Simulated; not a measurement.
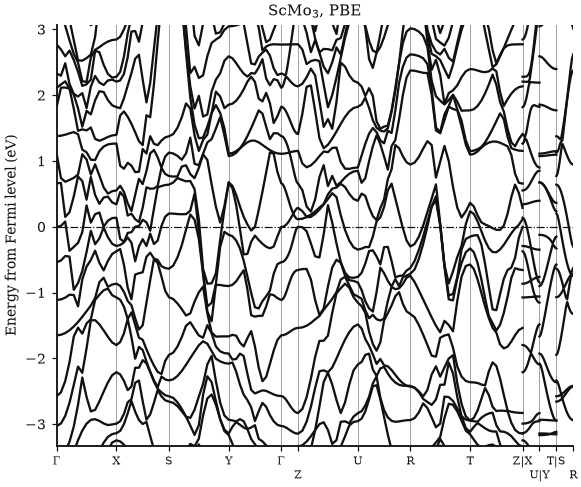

Band structure. Energies are counted from the Fermi level.

> What lattice type does the k path imply?

A primitive orthorhombic lattice: the path Γ–X–S–Y–Γ–Z–U–R–T–Z|X–U|Y–T|S–R runs through the special points of its Brillouin zone.

Calculation on ScMo3, space group Pmmm (No. 47), 4 atoms in the cell.

Computed with an electronic-structure code: DFT PBE, scalar-relativistic, plane waves, PAW, no spin polarisation, 18×16×6 k mesh.

> Is there a gap at the Fermi level?

A metal: bands cross the Fermi level along this path.

The structure is an invented one, so it need not be a known or stable phase.

Time and hardware: the PBE single point behind this took 6.1 min on one thread of Intel Xeon at 2.5 GHz (Skylake/Cascade Lake). Shared host; development build.
